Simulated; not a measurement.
# Structure of Si

Si in the tetragonal space group I4/mmm, a = 3.271 Å and c = 2.610 Å. This is the relaxed structure, by LDA.

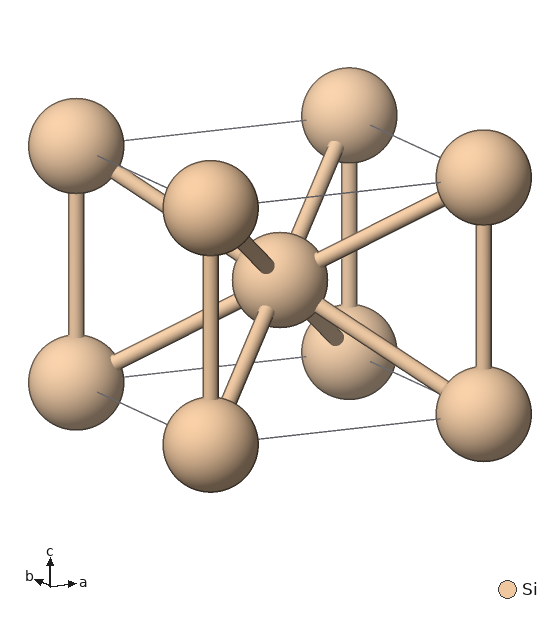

Each Si has ten Si neighbours, 2.61–2.66 Å away. The bonds link all atoms into one three-dimensional net.

The conventional cell holds 2 formula units in 27.9 Å³, which makes a density of 3.34 g/cm³. Si normally takes another structure (Fd3̄m).

The underlying crystal structure is not the ambient form of Si, or its cell was measured under non-ambient conditions.

The run (cell relaxation, LDA, Si, 1 atom, k-mesh 20×20×20, cutoff 420 eV) took 12 s on 4 threads of Arm Neoverse V1, shared host.
